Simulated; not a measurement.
# Which magnetic order has the lowest energy in BaMn₂As₂?

BaMn₂As₂ in the tetragonal space group I4/mmm, with a = 4.264 Å and c = 13.381 Å. Several collinear patterns were run to self-consistency, and a Heisenberg model was made from the exchange couplings of one of them. Level: PBEsol.

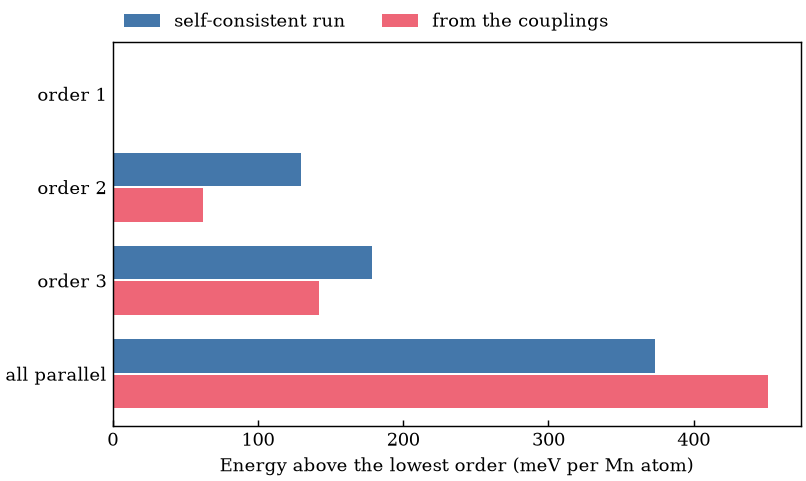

The table tells how many Mn neighbours at a given distance are antiparallel, for the strongest couplings that tell these orders apart (J in meV). Turning one neighbour from parallel to antiparallel adds 2J to the energy per atom.

| order | of 4 at 3.01 Å (J = −51.8) | of 4 at 4.26 Å (J = −20.0) | of 2 at 6.69 Å (J = −6.45) | self-consistent (meV) | from couplings (meV) |
| --- | --- | --- | --- | --- | --- |
| order 1 | 4 | 0 | 2 | 0.00 | 0.00 |
| order 2 | 2 | 4 | 0 | 129.6 | 62.1 |
| order 3 | 2 | 2 | 1 | 178.2 | 141.7 |
| all parallel | 0 | 0 | 0 | 373.6 | 451.0 |

Of the four collinear orders, order 1 is lowest, 129.6 meV under order 2. The parallel order costs the most, 373.6 meV. Other patterns weren't tried. A model of fixed couplings doesn't carry over well here: taken from small rotations in the lowest state, they are off by up to 77.4 meV. The measured Néel temperature is about 625 K (arXiv:1207.2360). The cell is a computed one from the Materials Project, not a measured one.

What the underlying runs cost (PBEsol, spin-polarised, BaMn2As2, cutoff 420 eV), all on 8 threads of Arm Neoverse N1, shared host:

| run | atoms | k-mesh | runs | wall time |
| --- | --- | --- | --- | --- |
| SCF | 5 | 12×12×12 | 2 | 41 to 76 s each |
| SCF | 10 | 12×6×12 | 1 | 1.8 min |
| SCF | 10 | 12×12×6 | 1 | 80 s |
| SCF, exchange couplings and bands, from a saved state | 5 | 12×12×12 | 1 | 79 min |

Each time is that of one step. Some steps read the files of earlier runs, which need not all be listed here.
